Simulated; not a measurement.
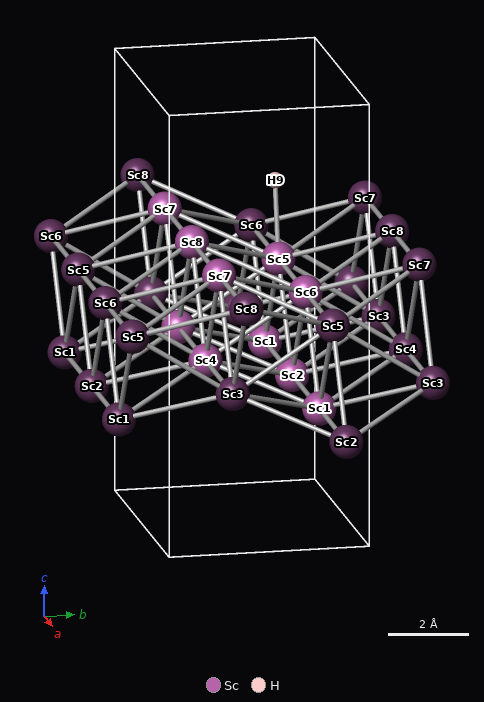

Figure 1. The structure as given in the input (ball-and-stick view of the cell of the calculation, with the vacuum cut short, seen slightly off an axis; neighbours outside the cell are drawn fainter; atoms are numbered from 1 in the order of the input). An atom can appear more than once, as a periodic image.

Sc8H: geometry relaxation (part 1 of 2)

- system: Sc8H (slab, 9 atoms in the cell)
- method: DFT PBE, scalar-relativistic, plane waves, PAW, no spin polarisation

The structure derives from an entry of the Crystallography Open Database. The input holds or restrains some coordinates. Forces given for the steps count only the free coordinates. Figures and captions count atoms from 1; the log counts them from 0 in places.

Input
```yaml
crystal:
  lattice:
    - [6.6389479791, 0.0, 0.0]
    - [0.0, 5.1626219083, 0.0]
    - [0.0, 0.0, 19.1132872497]
  atoms:
    - { symbol: Sc, position: [0.0, 0.75, 0.2092784955] }
    - { symbol: Sc, position: [0.5, 0.75, 0.2092784955] }
    - { symbol: Sc, position: [0.25, 0.25, 0.2594137541] }
    - { symbol: Sc, position: [0.75, 0.25, 0.2594137541] }
    - { symbol: Sc, position: [0.25, 0.75, 0.3452852846] }
    - { symbol: Sc, position: [0.75, 0.75, 0.3452852846] }
    - { symbol: Sc, position: [0.0, 0.25, 0.3983243254] }
    - { symbol: Sc, position: [0.5, 0.25, 0.3983243254] }
    - { symbol: H, position: [0.1875, 0.75, 0.4467721266] }
basis:
  ecutwfc: 420
kpoints:
  mp_grid: { grid: [4, 5, 1] }
hamiltonian:
  xc: pbe
scf:
  occupations: { method: gaussian, width: 0.1 }
output:
  forces: true
  eigenvalues: true
relax:
  adjacent_minimum: "off"
  f_tol: 0.025
  max_steps: 16
  constraints: [{ sites: [0, 1, 2, 3, 4, 5, 6, 7] }, { sites: [8], fix: xy }]
efield:
  axis: 3
  dipole_correction: true
  ramp_width: 0.04
```

Hardware: 4 threads of Intel Xeon @ 2.50GHz (Skylake/Cascade Lake), 64 GiB of memory available, shared host.

Launched with:
```bash
dft run input.yaml --threads 4 --pin off --max-ram 12288MiB --backend cpu --events-out ev --progress --plain --runs-dir out
```

Output
```
Engine: dft, x86_64-unknown-linux-gnu
Pseudopotentials: kind: paw
Pseudopotential: Sc, paw, valence charge 11, recommended cutoff 420 eV (normal), Sc.paw
Pseudopotential: H, paw, valence charge 1, recommended cutoff 420 eV (normal), H.paw
Functional definition: PBE
  parameter kappa = 0.804
  parameter beta = 0.06672455060314922
  exchange = pbe_x(kappa = kappa, mu = beta*pi^2/3)
  correlation = pbe_c(beta = beta)
Crystal: 9 atoms, lattice volume = 655.096 Å³
Basis set: ecut = 420 eV, 12773 PW (Γ), exchange–correlation on 90×72×256 points (8 copies of the dense FFT grid, shifted against one another)
Bands: 54, of which v1, the nominal top of the filled ones, is band 45 counted from 1 (44 counted from 0)
Symmetry: 2 space group operations
Space group: Pm (ITA 6), of the structure as read, at distance tolerance 8.7e-5 Å
k-points: 9 of 20 (time reversal used)
Non-local potential: Sc, projectors of the file, l = 0: 3, l = 1: 2, l = 2: 3, l = 3: 1
Non-local potential: H, projectors of the file, l = 0: 2, l = 1: 1
PAW form: soft (Blöchl's): semilocal exchange-correlation on the pseudo side does not see the compensation charge
PAW one-centre angular grid: Sc, 590 points (default); XC on 64 Gauss nodes
PAW one-centre angular grid: H, 110 points (default); XC on 64 Gauss nodes
Initial density: superposition of atomic densities (neutral atoms: chi_scale 0, normalization atom), corrected by the library's trained network
Initial wavefunctions: pseudopotential atomic-orbital guess
Functional: x = pbe(κ = 0.804, μ = 0.2195149727645171), c = pbe(β = 0.06672455060314922)
SCF iter   1: F=—  HF=-17097.598538 eV  |F-HF|=—  |Δ(HF+E_count)|=         —  Δρ=3.64e-3  dr2=1.80e-1  ethr=1.77e-3  p=0.018 e·Å  D=5.08e-3 V/Å  ΔV_dip=-0.10 eV  dr2_dipole=7.33e-3  V_vac-E_F(+/−)=3.35/3.45 eV  ⟨swp⟩=8.9  Hψ=2349  notcnv=0
efield: sawtooth ramp at fractional position 0.8080 (placed from the atoms, in the widest stretch of the axis that holds none; the zero of the levels goes with the place), width 0.0400; the density the first Hamiltonian is built on has a dipole p = 0.018 e·Å; the dipole correction subtracts the counter field D = 5.08e-3 V/Å, which shifts the + side's vacuum level by -0.10 eV against the − side's; the planar-averaged density in the ramp window peaks in size at 7.2e-5 e/Å³
preconditioner: auto → LDOS  [metal: Δε(μ)=0.091 eV  Ē_g=2.012 eV  σ=0.100 eV  W_gap=0.46  n_scr=84 (ndim 8)  ℏωp=7.3 eV  f_vac=0.588  D(μ)=9.16/eV (n_scr^D=48)  β→1.0]
SCF iter   2: F=—  HF=-17097.594440 eV  |F-HF|=—  |Δ(HF+E_count)|=   4.10e-3  Δρ=1.38e-3  dr2=2.86e-2  ethr=2.02e-4  p=0.029 e·Å  D=7.88e-3 V/Å  ΔV_dip=-0.15 eV  dr2_dipole=9.10e-4  V_vac-E_F(+/−)=3.23/3.38 eV  ⟨swp⟩=2.2  Hψ=767  notcnv=0  defer=12
SCF iter   3: F=—  HF=-17097.594368 eV  |F-HF|=—  |Δ(HF+E_count)|=   7.16e-5  Δρ=5.77e-4  dr2=5.05e-3  ethr=3.22e-5  p=0.027 e·Å  D=7.44e-3 V/Å  ΔV_dip=-0.14 eV  dr2_dipole=7.99e-6  V_vac-E_F(+/−)=3.28/3.42 eV  ⟨swp⟩=2.0  Hψ=622  notcnv=0  defer=12
SCF iter   4: F=—  HF=-17097.594025 eV  |F-HF|=—  |Δ(HF+E_count)|=   3.43e-4  Δρ=2.91e-4  dr2=1.07e-3  ethr=5.67e-6  p=0.027 e·Å  D=7.60e-3 V/Å  ΔV_dip=-0.15 eV  dr2_dipole=3.05e-5  V_vac-E_F(+/−)=3.28/3.42 eV  ⟨swp⟩=2.4  Hψ=765  notcnv=0  defer=8
SCF iter   5: F=—  HF=-17097.593924 eV  |F-HF|=—  |Δ(HF+E_count)|=   1.00e-4  Δρ=6.06e-5  dr2=5.02e-5  ethr=1.20e-6  p=0.027 e·Å  D=7.51e-3 V/Å  ΔV_dip=-0.14 eV  dr2_dipole=2.81e-6  V_vac-E_F(+/−)=3.27/3.42 eV  ⟨swp⟩=2.0  Hψ=555  notcnv=0  defer=8
SCF iter   6: F=-17097.593924 eV  HF=-17097.593932 eV  |F-HF|=8.60e-6  |Δ(HF+E_count)|=   8.17e-6  Δρ=2.85e-5  dr2=1.24e-5  ethr=1.76e-8  p=0.027 e·Å  D=7.48e-3 V/Å  ΔV_dip=-0.14 eV  dr2_dipole=2.00e-7  V_vac-E_F(+/−)=3.27/3.42 eV  ⟨swp⟩=20.7  Hψ=2394  notcnv=0
SCF 1 converged in 6 iterations: F = -17097.593924 eV  dr2 = 1.24e-5
  greatest PAW one-centre occupation: 0.998 electrons in one spin orbital (limit 2), on the Sc atom at site 5 (counted from 0), in its partial waves of l = 0
relax step   1: F+E_penalty+E_count = -17097.59392389 eV  Δ(F+E_penalty+E_count) = +0.000e0 eV  max|allowed force component| = 7.478e-2 eV/Å  Δτ_max = 0.0000 Å  (6 SCF iters, dr2 threshold 1.56e-5 eV, accepted)
Initial density: handed on by an earlier stage of this run
Initial wavefunctions: those handed on with the density
iter 1 solved again at ethr=2.65e-6 eV; its pass at ethr=3.10e-3 eV (dr2=2.36e-3 eV) is discarded
SCF iter   1: F=—  HF=-17097.594870 eV  |F-HF|=—  |Δ(HF+E_count)|=         —  Δρ=4.36e-4  dr2=2.50e-3  ethr=2.65e-6  p=0.027 e·Å  D=7.48e-3 V/Å  ΔV_dip=-0.14 eV  dr2_dipole=9.95e-6  V_vac-E_F(+/−)=3.27/3.41 eV  ⟨swp⟩=1.6  Hψ=1220  notcnv=0
efield: sawtooth ramp at fractional position 0.8080 (handed on by an earlier solve), width 0.0400; the density the first Hamiltonian is built on has a dipole p = 0.027 e·Å; the dipole correction subtracts the counter field D = 7.48e-3 V/Å, which shifts the + side's vacuum level by -0.14 eV against the − side's; the planar-averaged density in the ramp window peaks in size at 2.4e-6 e/Å³
preconditioner: auto → LDOS  [metal: Δε(μ)=0.053 eV  Ē_g=1.996 eV  σ=0.100 eV  W_gap=0.29  n_scr=84 (ndim 8)  ℏωp=7.3 eV  f_vac=0.589  D(μ)=9.75/eV (n_scr^D=52)  β→1.0]
SCF iter   2: F=—  HF=-17097.594496 eV  |F-HF|=—  |Δ(HF+E_count)|=   3.75e-4  Δρ=1.92e-4  dr2=5.87e-4  ethr=2.65e-6  p=0.021 e·Å  D=5.88e-3 V/Å  ΔV_dip=-0.11 eV  dr2_dipole=5.11e-8  V_vac-E_F(+/−)=3.30/3.41 eV  ⟨swp⟩=2.0  Hψ=623  notcnv=0
SCF iter   3: F=—  HF=-17097.594464 eV  |F-HF|=—  |Δ(HF+E_count)|=   3.18e-5  Δρ=8.05e-5  dr2=9.76e-5  ethr=6.60e-7  p=0.023 e·Å  D=6.46e-3 V/Å  ΔV_dip=-0.12 eV  dr2_dipole=4.01e-7  V_vac-E_F(+/−)=3.29/3.41 eV  ⟨swp⟩=2.0  Hψ=622  notcnv=0
SCF iter   4: F=—  HF=-17097.594172 eV  |F-HF|=—  |Δ(HF+E_count)|=   2.92e-4  Δρ=1.80e-5  dr2=5.20e-6  ethr=1.10e-7  p=0.023 e·Å  D=6.47e-3 V/Å  ΔV_dip=-0.12 eV  dr2_dipole=2.06e-8  V_vac-E_F(+/−)=3.29/3.41 eV  ⟨swp⟩=2.0  Hψ=617  notcnv=0
SCF iter   5: F=—  HF=-17097.594172 eV  |F-HF|=—  |Δ(HF+E_count)|=   4.06e-7  Δρ=7.93e-6  dr2=9.76e-7  ethr=5.84e-9  p=0.023 e·Å  D=6.46e-3 V/Å  ΔV_dip=-0.12 eV  dr2_dipole=3.75e-8  V_vac-E_F(+/−)=3.29/3.41 eV  ⟨swp⟩=2.0  Hψ=598  notcnv=0
SCF iter   6: F=-17097.594172 eV  HF=-17097.594172 eV  |F-HF|=6.21e-8  |Δ(HF+E_count)|=   1.46e-7  Δρ=2.54e-6  dr2=8.90e-8  ethr=1.12e-10  p=0.023 e·Å  D=6.47e-3 V/Å  ΔV_dip=-0.12 eV  dr2_dipole=2.62e-9  V_vac-E_F(+/−)=3.29/3.41 eV  ⟨swp⟩=12.0  Hψ=1967  notcnv=0
SCF 2 converged in 6 iterations: F = -17097.594172 eV  dr2 = 8.90e-8
relax step   2: F+E_penalty+E_count = -17097.59417219 eV  Δ(F+E_penalty+E_count) = -2.483e-4 eV  max|allowed force component| = 5.518e-2 eV/Å  Δτ_max = 0.0276 Å  (6 SCF iters, accepted)
SCF iter   1: F=—  HF=-17097.594871 eV  |F-HF|=—  |Δ(HF+E_count)|=         —  Δρ=1.82e-4  dr2=4.25e-4  ethr=5.06e-6  p=0.023 e·Å  D=6.47e-3 V/Å  ΔV_dip=-0.12 eV  dr2_dipole=1.47e-6  V_vac-E_F(+/−)=3.29/3.41 eV  ⟨swp⟩=2.0  Hψ=751  notcnv=0
efield: sawtooth ramp at fractional position 0.8080 (handed on by an earlier solve), width 0.0400; the density the first Hamiltonian is built on has a dipole p = 0.023 e·Å; the dipole correction subtracts the counter field D = 6.47e-3 V/Å, which shifts the + side's vacuum level by -0.12 eV against the − side's; the planar-averaged density in the ramp window peaks in size at 2.5e-6 e/Å³
preconditioner: auto → LDOS  [metal: Δε(μ)=0.053 eV  Ē_g=1.999 eV  σ=0.100 eV  W_gap=0.28  n_scr=84 (ndim 8)  ℏωp=7.3 eV  f_vac=0.589  D(μ)=9.74/eV (n_scr^D=52)  β→1.0]
SCF iter   2: F=—  HF=-17097.594800 eV  |F-HF|=—  |Δ(HF+E_count)|=   7.15e-5  Δρ=7.45e-5  dr2=8.74e-5  ethr=4.77e-7  p=0.026 e·Å  D=7.13e-3 V/Å  ΔV_dip=-0.14 eV  dr2_dipole=1.98e-7  V_vac-E_F(+/−)=3.28/3.41 eV  ⟨swp⟩=2.0  Hψ=701  notcnv=0
SCF iter   3: F=—  HF=-17097.594508 eV  |F-HF|=—  |Δ(HF+E_count)|=   2.92e-4  Δρ=3.15e-5  dr2=1.45e-5  ethr=9.82e-8  p=0.025 e·Å  D=6.87e-3 V/Å  ΔV_dip=-0.13 eV  dr2_dipole=5.25e-9  V_vac-E_F(+/−)=3.28/3.41 eV  ⟨swp⟩=2.0  Hψ=618  notcnv=0
SCF iter   4: F=—  HF=-17097.594507 eV  |F-HF|=—  |Δ(HF+E_count)|=   1.16e-6  Δρ=6.76e-6  dr2=7.22e-7  ethr=1.63e-8  p=0.025 e·Å  D=6.87e-3 V/Å  ΔV_dip=-0.13 eV  dr2_dipole=3.01e-9  V_vac-E_F(+/−)=3.28/3.41 eV  ⟨swp⟩=2.0  Hψ=617  notcnv=0
SCF iter   5: F=—  HF=-17097.594507 eV  |F-HF|=—  |Δ(HF+E_count)|=   1.13e-7  Δρ=3.20e-6  dr2=1.61e-7  ethr=1.12e-10  p=0.025 e·Å  D=6.87e-3 V/Å  ΔV_dip=-0.13 eV  dr2_dipole=3.51e-9  V_vac-E_F(+/−)=3.28/3.41 eV  ⟨swp⟩=11.4  Hψ=1841  notcnv=0
SCF iter   6: F=-17097.594507 eV  HF=-17097.594507 eV  |F-HF|=1.08e-8  |Δ(HF+E_count)|=   9.63e-9  Δρ=9.65e-7  dr2=1.23e-8  ethr=1.12e-10  p=0.025 e·Å  D=6.87e-3 V/Å  ΔV_dip=-0.13 eV  dr2_dipole=3.90e-10  V_vac-E_F(+/−)=3.28/3.41 eV  ⟨swp⟩=4.6  Hψ=1241  notcnv=0
SCF 3 converged in 6 iterations: F = -17097.594507 eV  dr2 = 1.23e-8
relax step   3: F+E_penalty+E_count = -17097.59450690 eV  Δ(F+E_penalty+E_count) = -3.347e-4 eV  max|allowed force component| = 1.621e-3 eV/Å  Δτ_max = 0.0117 Å  (6 SCF iters, accepted)
```

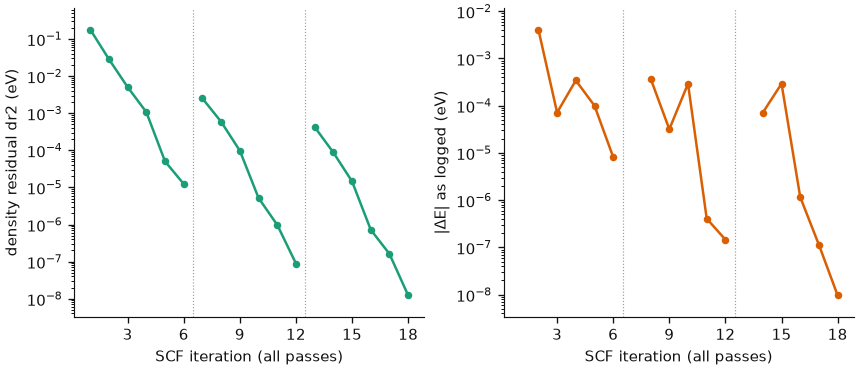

Figure 2. Convergence of the self-consistent field: density residual dr2 and size of the energy change against the SCF iteration. The dotted lines part the SCF passes of the relaxation: geometry steps, rejected trials and re-solves on a re-selected basis. The passes take 6, 6 and 6 iterations.

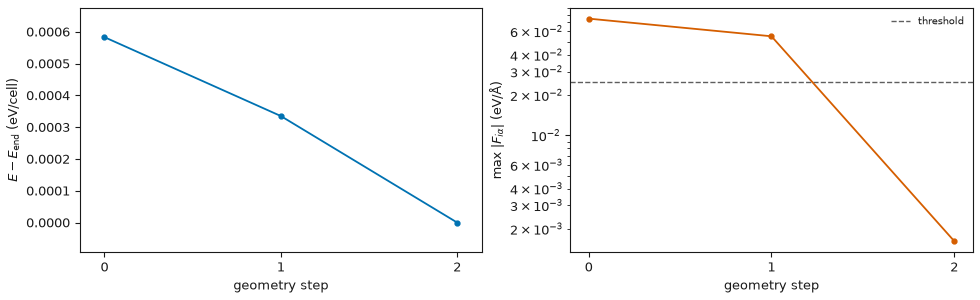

Figure 3. Progress of the restrained relaxation, step by step (the first geometry is step 0 here and step 1 in the log).

Timing: the PBE relaxation behind this (9 atoms in its input) took 22 s (wall time) on 4 threads of Intel Xeon Platinum 8175M (Skylake/Cascade Lake). The machine was shared, and the program was a development build.
